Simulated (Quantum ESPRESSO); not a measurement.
# CdS (Hawleyite) under uniaxial strain along [110]

How do the gap, the valleys and the masses of CdS (Hawleyite) change under stress along [110]? The cell was relaxed beforehand at this level; its volume lies 4.8 % over that of the starting entry.

Method: DFT PBE, scalar-relativistic, plane waves, PseudoDojo norm-conserving pseudopotentials, table sr-pbe-0.4.1-standard, in Quantum ESPRESSO 7.5.

**1. The structure**

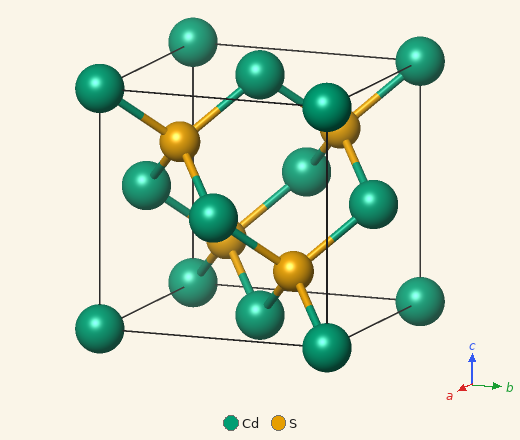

Start, viewed slightly off an axis; cadmium teal, sulfur orange. This picture shows the conventional cell, with its axes. Bonds to atoms that aren't drawn are left out. Some periodic images of atoms are drawn too.

**2. Ground state**

The ground state of the cell from which the strained cells are made.

File scf.in:

```
 &control
    calculation='scf',
    prefix='x',
    outdir='./tmp',
    pseudo_dir='./pseudo',
    tprnfor=.true.,
    tstress=.true.,
 /
 &system
    ibrav=0,
    nat=2,
    ntyp=2,
    ecutwfc=102.0,
    occupations='fixed',
    nbnd=15,
 /
 &electrons
    conv_thr=1.0d-12,
    mixing_beta=0.7,
    electron_maxstep=100,
 /
ATOMIC_SPECIES
 Cd    112.4140  Cd.upf
 S      32.0600  S.upf
CELL_PARAMETERS angstrom
     0.000000000    2.962770601    2.962770601
     2.962770601    0.000000000    2.962770601
     2.962770601    2.962770601    0.000000000
ATOMIC_POSITIONS crystal
 Cd     0.000000000   0.000000000   0.000000000
 S      0.750000000   0.750000000   0.750000000
K_POINTS automatic
 6 6 6 0 0 0
```

On the command line:

```console
> OMP_NUM_THREADS=1 mpirun -n 4 pw.x -nk 4 -in scf.in > scf.out
```

Log:

```text
Program PWSCF v.7.5

     This program is part of the open-source Quantum ESPRESSO suite
     for quantum simulation of materials; please cite
         "P. Giannozzi et al., J. Phys.:Condens. Matter 21 395502 (2009);
         "P. Giannozzi et al., J. Phys.:Condens. Matter 29 465901 (2017);
         "P. Giannozzi et al., J. Chem. Phys. 152 154105 (2020);
     in publications or presentations arising from this work. More details at

     Message from routine setup:
[...]
Total force =     0.000000     Total SCF correction =     0.000000

     Computing stress (Cartesian axis) and pressure

          total   stress  (Ry/bohr**3)                   (kbar)     P=        0.64
   0.00000433  -0.00000000  -0.00000000            0.64       -0.00       -0.00
  -0.00000000   0.00000433  -0.00000000           -0.00        0.64       -0.00
  -0.00000000  -0.00000000   0.00000433           -0.00       -0.00        0.64

     Writing all to output data dir ./tmp/x.save/ :
     XML data file, charge density, pseudopotentials, collected wavefunctions

   JOB DONE.
[key lines of the parts left out:]
!    total energy              =    -372.83598095 Ry
convergence has been achieved in  11 iterations
```

Elapsed: 9.1 s, on 4 MPI ranks of Arm Neoverse V2, shared host; peak memory 0.1 GiB.

Numbers from this step:

- free energy: -5072.6919 eV
- energy per atom: -2536.3460 eV
- volume per atom: 26.01 Å³
- pressure: 0.064 GPa
- gap on the ground-state mesh: 1.041 eV

At this level the gap is 1.04 eV on the k-mesh of the self-consistent run, which can miss the band edges.

**3. Cell, strain +0 %**

The unstrained member of the series.

File relax.in:

```
 &control
    calculation='relax',
    prefix='x',
    outdir='./tmp',
    pseudo_dir='./pseudo',
    tprnfor=.true.,
    tstress=.true.,
    forc_conv_thr=1.5d-04,
    etot_conv_thr=1.0d-06,
    nstep=40,
 /
 &system
    ibrav=0,
    nat=2,
    ntyp=2,
    ecutwfc=102.0,
    occupations='smearing',
    smearing='gaussian',
    degauss=0.001,
 /
 &electrons
    conv_thr=1.0d-10,
    mixing_beta=0.7,
    electron_maxstep=100,
 /
 &ions
 /
ATOMIC_SPECIES
 Cd    112.4140  Cd.upf
 S      32.0600  S.upf
CELL_PARAMETERS angstrom
    -0.000554439    2.963325040    2.964715851
     2.963325040   -0.000554439    2.964715851
     2.962770601    2.962770601    0.000000000
ATOMIC_POSITIONS crystal
 Cd     0.000000000   0.000000000   0.000000000
 S      0.750000000   0.750000000   0.750000000
K_POINTS automatic
 6 6 6 0 0 0
```

On the command line:

```console
> OMP_NUM_THREADS=1 mpirun -n 4 pw.x -nk 4 -in relax.in > relax.out
```

Log:

```text
[banner, memory and clock lines left out]
Program PWSCF v.7.5

     Message from routine setup:
     using ibrav=0 with symmetry is DISCOURAGED, use correct ibrav instead

     G-vector sticks info

     bravais-lattice index     =            0
     lattice parameter (alat)  =       7.9213  a.u.
     unit-cell volume          =     351.3729 (a.u.)^3
     number of atoms/cell      =            2
     number of atomic types    =            2
[...]
Gradient error          =      7.7E-05 Ry/Bohr

     bfgs converged in   1 scf cycles and   0 bfgs steps
     (criteria: energy <  1.0E-06 Ry, force <  1.5E-04 Ry/Bohr)

     End of BFGS Geometry Optimization

     Final energy             =    -372.8359826252 Ry
Begin final coordinates

ATOMIC_POSITIONS (crystal)
Cd               0.0000000000        0.0000000000        0.0000000000
S                0.7500000000        0.7500000000        0.7500000000
End final coordinates

     XML data file, charge density, pseudopotentials, collected wavefunctions
[key lines of the parts left out:]
!    total energy              =    -372.83598263 Ry
the Fermi energy is     6.4349 ev
convergence has been achieved in   9 iterations
```

Run time: 23 s. Hardware: 4 MPI ranks; peak memory 0.11 GiB; 93 s of CPU time.

No atom moved by 0.005 Å in the relaxation.

The pressure is 0.01 GPa.

**4. Band edges, strain +0 %**

Central differences along 13 directions give the curvature at each extremum. Two step lengths are used, which the caption names.

File bands.in:

```
 &control
  verbosity = 'high'
    calculation='bands',
    prefix='x',
    outdir='./tmp',
    pseudo_dir='./pseudo',
 /
 &system
  nbnd = 21
    ibrav=0,
    nat=2,
    ntyp=2,
    ecutwfc=102.0,
    occupations='smearing',
    smearing='gaussian',
    degauss=0.001,
 /
 &electrons
  diago_full_acc = .true.
  diago_thr_init = 1.0d-9
    conv_thr=1.0d-10,
    mixing_beta=0.7,
    electron_maxstep=100,
 /
 ATOMIC_SPECIES
 Cd    112.4140  Cd.upf
 S      32.0600  S.upf
CELL_PARAMETERS angstrom
    -0.000554439    2.963325040    2.964715851
     2.963325040   -0.000554439    2.964715851
     2.962770601    2.962770601    0.000000000
ATOMIC_POSITIONS crystal
 Cd     0.000000000   0.000000000   0.000000000
 S      0.750000000   0.750000000   0.750000000
K_POINTS crystal
 106
   0.000000000  0.000000000  0.000000000 1
  -0.000000706  0.003773023  0.003772317 1
   0.003773023 -0.000000706  0.003772317 1
   0.003774793  0.003774793  0.000000000 1
   0.002667431  0.002667431  0.005334861 1
  -0.002668429  0.002668429  0.000000000 1
   0.002668683  0.005337112  0.002667431 1
  -0.002669681 -0.000001252  0.002667431 1
      [... 98 more points cut here ...]
```

On the command line:

```console
> OMP_NUM_THREADS=1 mpirun -n 4 pw.x -nk 4 -in bands.in > bands.out
```

Log:

```text
[banner, memory and clock lines left out]
Program PWSCF v.7.5

     Atomic positions and unit cell read from directory:
     ./tmp/x.save/

     Message from routine setup:
     using ibrav=0 with symmetry is DISCOURAGED, use correct ibrav instead

     G-vector sticks info

     bravais-lattice index     =            0
     lattice parameter (alat)  =       7.9213  a.u.
     unit-cell volume          =     351.3729 (a.u.)^3
     number of atoms/cell      =            2
     number of atomic types    =            2
     number of electrons       =        26.00
[...]
12.8549  17.4984  17.6242  17.6295  19.4757

          k =-0.0000 0.0053 0.0000 (  6164 PWs)   bands (ev):

[...]
12.8549  17.4984  17.6242  17.6295  19.4757

          k =-0.0000 0.0000 0.0053 (  6165 PWs)   bands (ev):

[...]
12.8554  17.4984  17.6225  17.6311  19.4764

     [... levels at further points cut ...]
          k = 0.0116-0.0116-0.0116 (  6137 PWs)   bands (ev):

   -94.9602 -56.0234 -56.0234 -56.0233  -5.7635  -1.2458  -1.2458  -1.2450
    -0.8303  -0.8301   6.2853   6.3138   6.3154   7.3840  12.8443  12.8556
    12.8586  17.5141  17.6083  17.6143  19.4590

     XML data file, pseudopotentials, collected wavefunctions
```

Elapsed: 40 s, on 4 MPI ranks; peak memory 0.09 GiB.

Principal masses from central differences at 0.008 and 0.03 1/Å; none where several bands meet, where no mass tensor could be fitted or where the gap at the point is too small for a parabola; 0.04 and 0.08 1/Å away from Γ, extrapolated to zero step, since the plane-wave count jumps with k. Band extrema:

```
      band  point  k1  k2  k3  valleys in the zone  degeneracy  E - E_VBM (eV)  direct gap there (eV)  m1 (m_e)  m2 (m_e)  m3 (m_e)  DOS mass of one valley (m_e)  conductivity mass (m_e)  non-parabolicity (1/eV)
conduction      Γ   0   0   0                    1           1           1.038                  1.038     0.118     0.118     0.118                         0.118                    0.118                     0.95
   valence      Γ   0   0   0                    1           3               0                  1.038         -         -         -                             -                        -                        -
```

The gap is 1.038 eV.

**5. Cell, strain -0.5 %**

The strain along the axis is imposed. The two axes across it are adjusted in a few runs until their stresses vanish, with the ions relaxed where symmetry leaves them free; the last run is shown.

The cell differs from the one that the last finished run ended in (c 4.190 → 4.169 Å; other edges change by under 0.2 %).

Changes to relax.in since step 3:

```diff
@@ -31,5 +31,5 @@
 CELL_PARAMETERS angstrom
-    -0.000554439    2.963325040    2.964715851
-     2.963325040   -0.000554439    2.964715851
-     2.962770601    2.962770601    0.000000000
+    -0.008497360    2.956454108    2.973991922
+     2.956454108   -0.008497360    2.973991922
+     2.947956748    2.947956748    0.000000000
 ATOMIC_POSITIONS crystal
```

On the command line:

```console
> OMP_NUM_THREADS=1 mpirun -n 4 pw.x -nk 4 -in relax.in > relax.out
```

Log:

```text
[banner, memory and clock lines left out]
Program PWSCF v.7.5

     Message from routine setup:
     using ibrav=0 with symmetry is DISCOURAGED, use correct ibrav instead

     G-vector sticks info

     bravais-lattice index     =            0
     lattice parameter (alat)  =       7.9245  a.u.
     unit-cell volume          =     350.8367 (a.u.)^3
     number of atoms/cell      =            2
     number of atomic types    =            2
[...]
bfgs converged in   5 scf cycles and   4 bfgs steps
     (criteria: energy <  1.0E-06 Ry, force <  1.5E-04 Ry/Bohr)

     End of BFGS Geometry Optimization

     Final energy             =    -372.8359640385 Ry

     File ./tmp/x.bfgs deleted, as requested
Begin final coordinates

ATOMIC_POSITIONS (crystal)
Cd               0.0005918917        0.0005918917       -0.0005918917
S                0.7494081083        0.7494081083        0.7505918917
End final coordinates

     XML data file, charge density, pseudopotentials, collected wavefunctions
[key lines of the parts left out:]
!    total energy              =    -372.83596404 Ry
the Fermi energy is     6.4692 ev
convergence has been achieved in   6 iterations
```

Run time: 77 s. Hardware: 4 MPI ranks; peak memory 0.12 GiB; 5.1 min of CPU time.

No atom moved by 0.005 Å in the relaxation.

With a free strain of +0.07 % and +0.38 %, built into this cell, the stress on the free axes is gone.

**6. Band edges, strain -0.5 %**

File bands.in:

```
 &control
  verbosity = 'high'
    calculation='bands',
    prefix='x',
    outdir='./tmp',
    pseudo_dir='./pseudo',
 /
 &system
  nbnd = 21
    ibrav=0,
    nat=2,
    ntyp=2,
    ecutwfc=102.0,
    occupations='smearing',
    smearing='gaussian',
    degauss=0.001,
 /
 &electrons
  diago_full_acc = .true.
  diago_thr_init = 1.0d-9
    conv_thr=1.0d-10,
    mixing_beta=0.7,
    electron_maxstep=100,
 /
 ATOMIC_SPECIES
 Cd    112.4140  Cd.upf
 S      32.0600  S.upf
CELL_PARAMETERS angstrom
    -0.008497360    2.956454108    2.973991922
     2.956454108   -0.008497360    2.973991922
     2.947956748    2.947956748    0.000000000
ATOMIC_POSITIONS crystal
 Cd     0.000591892   0.000591892  -0.000591892
 S      0.749408108   0.749408108   0.750591892
K_POINTS crystal
 106
   0.000000000  0.000000000  0.000000000 1
  -0.000010819  0.003764274  0.003753455 1
   0.003764274 -0.000010819  0.003753455 1
   0.003786604  0.003786604  0.000000000 1
   0.002654094  0.002654094  0.005308187 1
  -0.002669394  0.002669394  0.000000000 1
   0.002669883  0.005339277  0.002654094 1
  -0.002685184 -0.000015790  0.002654094 1
      [... 98 more points cut here ...]
```

On the command line:

```console
> OMP_NUM_THREADS=1 mpirun -n 4 pw.x -nk 4 -in bands.in > bands.out
```

Log:

```text
[banner, memory and clock lines left out]
Program PWSCF v.7.5

     Atomic positions and unit cell read from directory:
     ./tmp/x.save/

     Message from routine setup:
     using ibrav=0 with symmetry is DISCOURAGED, use correct ibrav instead

     G-vector sticks info

     bravais-lattice index     =            0
     lattice parameter (alat)  =       7.9245  a.u.
     unit-cell volume          =     350.8367 (a.u.)^3
     number of atoms/cell      =            2
     number of atomic types    =            2
     number of electrons       =        26.00
[...]
12.9071  17.5227  17.6154  17.6875  19.4308

          k = 0.0000 0.0053 0.0000 (  6097 PWs)   bands (ev):

[...]
12.9071  17.5227  17.6154  17.6875  19.4308

          k = 0.0000-0.0000 0.0053 (  6101 PWs)   bands (ev):

[...]
12.9077  17.5228  17.6132  17.6895  19.4318

     [... levels at further points cut ...]
          k = 0.0116-0.0116-0.0116 (  6094 PWs)   bands (ev):

   -94.9421 -56.0060 -56.0056 -56.0042  -5.7515  -1.2319  -1.2298  -1.2272
    -0.8136  -0.8116   6.2985   6.3258   6.3513   7.4074  12.8364  12.8743
    12.9109  17.5362  17.6016  17.6728  19.4365

     XML data file, pseudopotentials, collected wavefunctions
```

It took 37 s on 4 MPI ranks; peak memory 0.12 GiB.

Principal masses from central differences at 0.008 and 0.03 1/Å; none where several bands meet, where no mass tensor could be fitted or where the gap at the point is too small for a parabola; 0.04 and 0.08 1/Å away from Γ, extrapolated to zero step, since the plane-wave count jumps with k; none for the valence maximum, since another band lies close below it and the curvature changes within a few kT or between the two step lengths. Band extrema:

```
      band  point  k1  k2  k3  valleys in the zone  degeneracy  E - E_VBM (eV)  direct gap there (eV)  m1 (m_e)  m2 (m_e)  m3 (m_e)  DOS mass of one valley (m_e)  conductivity mass (m_e)  non-parabolicity (1/eV)
conduction      Γ   0   0   0                    1           1           1.026                  1.026     0.117     0.118     0.119                         0.118                    0.118                     0.94
   valence      Γ   0   0   0                    1           1               0                  1.026         -         -         -                             -                        -                        -
```

The gap is 1.026 eV, -12 meV against the first member of the series.

**7. Cell, strain +0.5 %**

The cell differs from the one that the last finished run ended in (c 4.169 → 4.211 Å, α 60.2 → 59.8°, β 60.2 → 59.8°; other edges change by under 0.2 %).

Changes to relax.in since step 5:

```diff
@@ -31,5 +31,5 @@
 CELL_PARAMETERS angstrom
-    -0.008497360    2.956454108    2.973991922
-     2.956454108   -0.008497360    2.973991922
-     2.947956748    2.947956748    0.000000000
+     0.007169141    2.970415313    2.955150085
+     2.970415313    0.007169141    2.955150085
+     2.977584454    2.977584454    0.000000000
 ATOMIC_POSITIONS crystal
```

On the command line:

```console
> OMP_NUM_THREADS=1 mpirun -n 4 pw.x -nk 4 -in relax.in > relax.out
```

Log:

```text
[banner, memory and clock lines left out]
Program PWSCF v.7.5

     Message from routine setup:
     using ibrav=0 with symmetry is DISCOURAGED, use correct ibrav instead

     G-vector sticks info

     bravais-lattice index     =            0
     lattice parameter (alat)  =       7.9180  a.u.
     unit-cell volume          =     351.9151 (a.u.)^3
     number of atoms/cell      =            2
     number of atomic types    =            2
[...]
bfgs converged in   5 scf cycles and   4 bfgs steps
     (criteria: energy <  1.0E-06 Ry, force <  1.5E-04 Ry/Bohr)

     End of BFGS Geometry Optimization

     Final energy             =    -372.8359715940 Ry

     File ./tmp/x.bfgs deleted, as requested
Begin final coordinates

ATOMIC_POSITIONS (crystal)
Cd              -0.0004978820       -0.0004978820        0.0004978820
S                0.7504978820        0.7504978820        0.7495021180
End final coordinates

     XML data file, charge density, pseudopotentials, collected wavefunctions
[key lines of the parts left out:]
!    total energy              =    -372.83597159 Ry
the Fermi energy is     6.4014 ev
convergence has been achieved in   6 iterations
```

The job ended after 78 s (4 MPI ranks; peak memory 0.12 GiB).

Hardly anything moved in the relaxation; the energy changed by under 0.2 meV an atom.

With a free strain of +0.02 % and -0.26 %, built into this cell, the stress on the free axes is gone.

**8. Band edges, strain +0.5 %**

File bands.in:

```
 &control
  verbosity = 'high'
    calculation='bands',
    prefix='x',
    outdir='./tmp',
    pseudo_dir='./pseudo',
 /
 &system
  nbnd = 21
    ibrav=0,
    nat=2,
    ntyp=2,
    ecutwfc=102.0,
    occupations='smearing',
    smearing='gaussian',
    degauss=0.001,
 /
 &electrons
  diago_full_acc = .true.
  diago_thr_init = 1.0d-9
    conv_thr=1.0d-10,
    mixing_beta=0.7,
    electron_maxstep=100,
 /
 ATOMIC_SPECIES
 Cd    112.4140  Cd.upf
 S      32.0600  S.upf
CELL_PARAMETERS angstrom
     0.007169141    2.970415313    2.955150085
     2.970415313    0.007169141    2.955150085
     2.977584454    2.977584454    0.000000000
ATOMIC_POSITIONS crystal
 Cd    -0.000497882  -0.000497882   0.000497882
 S      0.750497882   0.750497882   0.749502118
K_POINTS crystal
 106
   0.000000000  0.000000000  0.000000000 1
   0.000009128  0.003782050  0.003791178 1
   0.003782050  0.000009128  0.003791178 1
   0.003762614  0.003762614  0.000000000 1
   0.002680768  0.002680768  0.005361536 1
  -0.002667859  0.002667859  0.000000000 1
   0.002667024  0.005334883  0.002680768 1
  -0.002654115  0.000013744  0.002680768 1
      [... 98 more points cut here ...]
```

On the command line:

```console
> OMP_NUM_THREADS=1 mpirun -n 4 pw.x -nk 4 -in bands.in > bands.out
```

Log:

```text
[banner, memory and clock lines left out]
Program PWSCF v.7.5

     Atomic positions and unit cell read from directory:
     ./tmp/x.save/

     Message from routine setup:
     using ibrav=0 with symmetry is DISCOURAGED, use correct ibrav instead

     G-vector sticks info

     bravais-lattice index     =            0
     lattice parameter (alat)  =       7.9180  a.u.
     unit-cell volume          =     351.9151 (a.u.)^3
     number of atoms/cell      =            2
     number of atomic types    =            2
     number of electrons       =        26.00
[...]
12.8597  17.4674  17.5702  17.6385  19.4126

          k =-0.0000 0.0053-0.0000 (  6127 PWs)   bands (ev):

[...]
12.8597  17.4674  17.5702  17.6385  19.4126

          k =-0.0000 0.0000 0.0053 (  6131 PWs)   bands (ev):

[...]
12.8603  17.4673  17.5722  17.6368  19.4122

     [... levels at further points cut ...]
          k = 0.0116-0.0116-0.0116 (  6125 PWs)   bands (ev):

   -94.9787 -56.0428 -56.0416 -56.0412  -5.7754  -1.2637  -1.2612  -1.2596
    -0.8490  -0.8474   6.2706   6.2802   6.3019   7.3596  12.8082  12.8317
    12.8574  17.4828  17.5552  17.6226  19.4252

     XML data file, pseudopotentials, collected wavefunctions
```

Wall time 38 s (4 MPI ranks); peak memory 0.12 GiB.

Principal masses from central differences at 0.008 and 0.03 1/Å; none where several bands meet, where no mass tensor could be fitted or where the gap at the point is too small for a parabola; 0.04 and 0.08 1/Å away from Γ, extrapolated to zero step, since the plane-wave count jumps with k; none for the valence maximum, since another band lies close below it and the curvature changes within a few kT or between the two step lengths. Band extrema:

```
      band  point  k1  k2  k3  valleys in the zone  degeneracy  E - E_VBM (eV)  direct gap there (eV)  m1 (m_e)  m2 (m_e)  m3 (m_e)  DOS mass of one valley (m_e)  conductivity mass (m_e)  non-parabolicity (1/eV)
conduction      Γ   0   0   0                    1           1           1.026                  1.026     0.117     0.117     0.118                         0.118                    0.118                     0.94
   valence      Γ   0   0   0                    1           1               0                  1.026         -         -         -                             -                        -                        -
```

The gap is 1.026 eV, -12 meV against the first member of the series.

(Part 1 of 3 ends here.)

[Launcher and loader lines and one remark on files are left out of these logs.]

[Logs are printed without paths, hosts, clocks, repeated set-up lines and the standing remarks that a program may print on its own settings, such as how far it seeks lower states.]

[Hosts, paths, dates, database ids (printed as entryN), source tags and the programs' standing remarks are cut or masked in the printed files.]
